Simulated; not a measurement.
## Single-point calculation, with input and output: Ga2O

- system: Ga2O (I4/mcm, 6 atoms in the cell)
- method: DFT PBE, scalar-relativistic, plane waves, PAW, no spin polarisation

The structure was made by a generator, so it may or may not be a known phase. Figures and captions count atoms from 1; the log counts them from 0 in places.

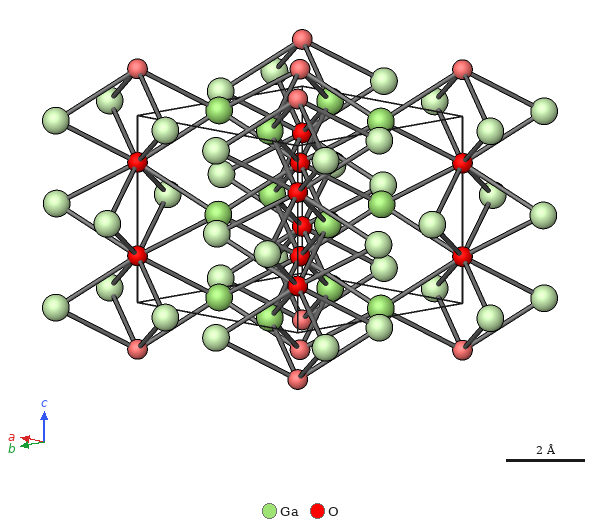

Figure 1. The input geometry (ball-and-stick view of the cell 2 times as large as that of the calculation, set on its symmetry axes, seen at an oblique angle; neighbours outside the cell are drawn fainter).

Input file
```yaml
crystal:
  lattice:
    - [-2.94664764, 2.94664764, 2.43896336]
    - [2.94664764, -2.94664764, 2.43896336]
    - [2.94664764, 2.94664764, -2.43896336]
  atoms:
    - { symbol: Ga, position: [0.16066074, 0.66066074, 0.82132149] }
    - { symbol: Ga, position: [0.33933926, 0.16066074, 0.5] }
    - { symbol: Ga, position: [0.66066074, 0.83933926, 0.5] }
    - { symbol: Ga, position: [0.83933926, 0.33933926, 0.17867851] }
    - { symbol: O, position: [0.75, 0.75, 0.0] }
    - { symbol: O, position: [0.25, 0.25, 0.0] }
basis:
  ecutwfc: 420
kpoints:
  mp_grid: { grid: [4, 4, 4] }
hamiltonian:
  xc: pbe
scf:
  occupations: { method: gaussian, width: 0.1 }
  lower_state_search: "off"
output:
  forces: true
  stress: true
  eigenvalues: true
```

Hardware: 1 thread of AMD EPYC (Zen 5), 16 GiB of memory available, shared host.

Run as:
```bash
dft run input.yaml --threads 1 --pin off --max-ram 2560MiB --backend cpu --events-out ev --progress --plain --runs-dir out
```

The program's output
```
Engine: dft, x86_64-unknown-linux-gnu
Pseudopotentials: kind: paw
Pseudopotential: Ga, paw, valence charge 13, recommended cutoff 420 eV (normal), Ga.paw
Pseudopotential: O, paw, valence charge 6, recommended cutoff 420 eV (normal), O.paw
Functional definition: PBE
  parameter kappa = 0.804
  parameter beta = 0.06672455060314922
  exchange = pbe_x(kappa = kappa, mu = beta*pi^2/3)
  correlation = pbe_c(beta = beta)
Crystal: 6 atoms, lattice volume = 84.707 Å³
Basis set: ecut = 420 eV, 1617 PW (Γ), exchange–correlation on 72×72×72 points (8 copies of the dense FFT grid, shifted against one another)
Bands: 39, of which v1, the nominal top of the filled ones, is band 32 counted from 1 (31 counted from 0)
Symmetry: 16 space group operations
Space group: I4/mcm (ITA 140), of the structure as read, at distance tolerance 4.4e-5 Å
k-points: 13 of 64
Non-local potential: Ga, projectors of the file, l = 0: 2, l = 1: 2, l = 2: 3, l = 3: 1
Non-local potential: O, projectors of the file, l = 0: 2, l = 1: 2, l = 2: 1
PAW form: soft (Blöchl's): semilocal exchange-correlation on the pseudo side does not see the compensation charge
PAW one-centre angular grid: Ga, 590 points (default); XC on 64 Gauss nodes
PAW one-centre angular grid: O, 110 points (default); XC on 64 Gauss nodes
Initial density: superposition of atomic densities (neutral atoms: chi_scale 0, normalization atom), corrected by the library's trained network
Initial wavefunctions: pseudopotential atomic-orbital guess
Functional: x = pbe(κ = 0.804, μ = 0.2195149727645171), c = pbe(β = 0.06672455060314922)
SCF iter   1: F=—  HF=-16262.194352 eV  |F-HF|=—  |Δ(HF+E_count)|=         —  Δρ=1.07e-2  dr2=4.20e-2  ethr=1.77e-3  ⟨swp⟩=5.4  Hψ=1742  notcnv=0
preconditioner: auto → Kerker (q_TF=auto, 2.604 Å⁻¹)  [metal: Δε(μ)=0.056 eV  Ē_g=14.980 eV  σ=0.100 eV  W_gap=0.31  n_scr=18 (ndim 8)  ℏωp=32.3 eV  f_vac=0.000  D(μ)=6.19/eV (n_scr^D=70)]
SCF iter   2: F=—  HF=-16262.189195 eV  |F-HF|=—  |Δ(HF+E_count)|=   5.16e-3  Δρ=1.97e-3  dr2=2.04e-3  ethr=6.57e-5  ⟨swp⟩=1.0  Hψ=611  notcnv=0  defer=1
SCF iter   3: F=—  HF=-16262.189266 eV  |F-HF|=—  |Δ(HF+E_count)|=   7.05e-5  Δρ=9.89e-4  dr2=4.70e-4  ethr=3.19e-6  ⟨swp⟩=1.1  Hψ=489  notcnv=0  defer=1
SCF iter   4: F=—  HF=-16262.189353 eV  |F-HF|=—  |Δ(HF+E_count)|=   8.74e-5  Δρ=3.08e-4  dr2=4.97e-5  ethr=7.34e-7  ⟨swp⟩=2.3  Hψ=662  notcnv=0  defer=1
SCF iter   5: F=—  HF=-16262.189360 eV  |F-HF|=—  |Δ(HF+E_count)|=   6.48e-6  Δρ=7.08e-5  dr2=3.09e-6  ethr=7.77e-8  ⟨swp⟩=2.5  Hψ=911  notcnv=0  defer=1
SCF iter   6: F=—  HF=-16262.189358 eV  |F-HF|=—  |Δ(HF+E_count)|=   1.47e-6  Δρ=4.65e-5  dr2=1.05e-6  ethr=4.83e-9  ⟨swp⟩=2.0  Hψ=784  notcnv=0  defer=1
SCF iter   7: F=-16262.189358 eV  HF=-16262.189358 eV  |F-HF|=5.72e-9  |Δ(HF+E_count)|=   4.26e-8  Δρ=5.83e-6  dr2=2.38e-8  ethr=1.56e-10  ⟨swp⟩=6.2  Hψ=2262  notcnv=0
SCF 1 converged in 7 iterations: F = -16262.189358 eV  dr2 = 2.38e-8
  greatest PAW one-centre occupation: 0.995 electrons in one spin orbital (limit 2), on the Ga atom at site 2 (counted from 0), in its partial waves of l = 2
SCF converged after 7 iterations
Free energy (F): -16262.189358 eV
Harris-Foulkes:  -16262.189358 eV  (|F-HF|=5.72e-9)
Internal energy: -16262.152999 eV  (E = F + TS)
E sigma→0 (E₀):  -16262.171178 eV
Entropy (-TS):   -0.036359 eV (-6.060 meV/atom)
Fermi energy:    10.063805 eV
--- Per-component energies (eV) ---
  E_band       = -102.388843
  E_kinetic    = 802.985434
  E_local      = -7364.757341  (includes V_loc(G=0)·N_el)
  E_nonlocal   = 1788.405488
  E_hartree    = 3392.568817
  E_xc         = -423.799948
  E_vxc        = -418.952401  (∫ρ·V_xc dr)
  E_paw        = -8258.169786  (= ΣΔE_a)
  E_vpaw       = -1695.212837  (= ΣTr[D̂ρ^β])
  E_aug_tail   = 0.004322  (compensation charges beyond the density's cutoff)
  E_ewald      = -6199.389985
  E_smearing   = -0.036359  (= −TS)
  E_closure    = -0.000000  (closes the sum)
  Σ components = -16262.189358   (vs F -16262.189358, Δ=0.00e0)
--- Forces (eV/Å), atoms counted from 1 ---
  atom   1  Ga     0.46467942     0.46467942     0.00000000
  atom   2  Ga     0.46467942    -0.46467942     0.00000000
  atom   3  Ga    -0.46467942     0.46467942     0.00000000
  atom   4  Ga    -0.46467942    -0.46467942     0.00000000
  atom   5  O      0.00000000     0.00000000     0.00000000
  atom   6  O      0.00000000    -0.00000000     0.00000000
  max |Σ_I F_I| component: 1.87e-16 eV/Å
--- Stress (GPa, compression-positive) ---
       -2.102953       0.000000       0.000000
        0.000000      -2.102953       0.000000
        0.000000       0.000000      12.386844
  P = ⅓ Tr σ = 2.7270 GPa (27.270 kbar)
--- Band table (eV; the first three rows and the last of 13) ---
  k-point 0: bands = ["-8.3035", "-6.9318", "-4.9912", "-4.9912", "-4.9861", "-4.9705", "-4.9454", "-4.9135", "-4.9059", "-4.9059", "-4.9025", "-4.8367", "-4.8107", "-4.8107", "-4.7841", "-4.7841", "-4.7711", "-4.7411", "-4.7411", "-4.7405", "-4.7377", "-4.6449", "1.0241", "4.9758", "4.9758", "4.9954", "6.2724", "6.2724", "6.8610", "8.8679", "9.3155", "9.3155", "9.9961", "10.4471", "11.9017", "12.2661", "12.2661", "13.3468", "13.3468"]
  k-point 1: bands = ["-8.2325", "-6.9051", "-5.0404", "-5.0221", "-4.9767", "-4.9729", "-4.9456", "-4.9141", "-4.9135", "-4.8693", "-4.8682", "-4.8643", "-4.8490", "-4.8188", "-4.7882", "-4.7688", "-4.7662", "-4.7524", "-4.7289", "-4.7230", "-4.7126", "-4.6680", "0.6799", "4.4081", "4.7124", "5.2008", "5.9208", "6.8056", "7.2178", "8.2048", "9.8942", "10.0149", "10.0861", "10.8254", "11.6802", "11.8178", "12.2129", "14.2270", "15.3167"]
  k-point 2: bands = ["-8.1588", "-6.8768", "-5.0707", "-5.0437", "-4.9752", "-4.9698", "-4.9691", "-4.9418", "-4.9075", "-4.8967", "-4.8434", "-4.8301", "-4.8182", "-4.8139", "-4.8117", "-4.8061", "-4.7841", "-4.7422", "-4.7150", "-4.7037", "-4.6830", "-4.6819", "0.2886", "4.4853", "4.5086", "5.4632", "5.6321", "6.6771", "7.3233", "7.5617", "9.8422", "10.0340", "10.9759", "11.0473", "11.7634", "12.0732", "14.8693", "15.2600", "16.0400"]
  k-point 12: bands = ["-8.0455", "-6.8096", "-5.0781", "-5.0266", "-5.0135", "-4.9531", "-4.9370", "-4.9370", "-4.9269", "-4.9269", "-4.8831", "-4.8831", "-4.8435", "-4.8426", "-4.8392", "-4.7770", "-4.7375", "-4.7235", "-4.7235", "-4.7166", "-4.7166", "-4.6942", "2.0864", "2.0864", "2.7804", "3.6313", "7.4238", "7.4238", "7.5851", "8.5851", "10.0736", "10.1394", "10.1394", "12.2675", "13.5212", "13.5431", "14.0464", "14.0464", "17.0516"]
```

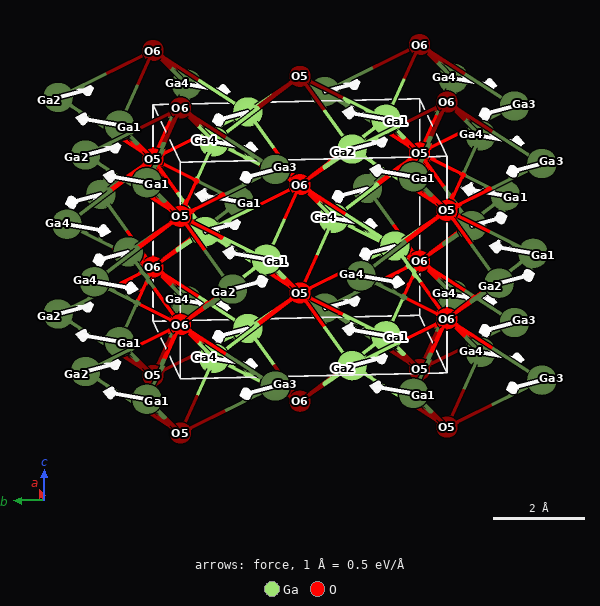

Figure 2. Forces on the atoms as white arrows (ball-and-stick view of the cell 2 times as large as that of the calculation, set on its symmetry axes, seen at an oblique angle; neighbours outside the cell are drawn fainter; atoms are numbered from 1 in the order of the input). The largest act on all 4 Ga atoms (0.66 eV/Å). The geometry is not a stationary point of this energy.

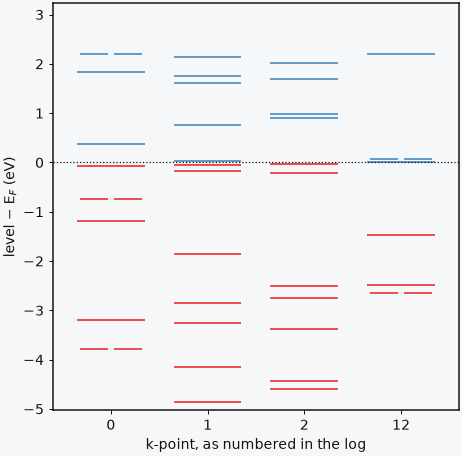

Figure 3. Kohn–Sham levels near the Fermi level (dotted) at the few k-points that the log prints; levels within 0.02 eV of each other stand side by side. The system is metallic on the full mesh.

Summary

- outcome: converged
- space group (tolerance 0.01 Å): I4/mcm (140)
- electrons treated: 64
- free energy: −16262.1894 eV
- Fermi energy: 10.064 eV
- gap on the k-point mesh: none (metallic)
- pressure: 2.73 GPa
- largest force (length of the vector): 0.657 eV/Å
- wall time: 0.8 s
- peak memory: 0.41 GiB
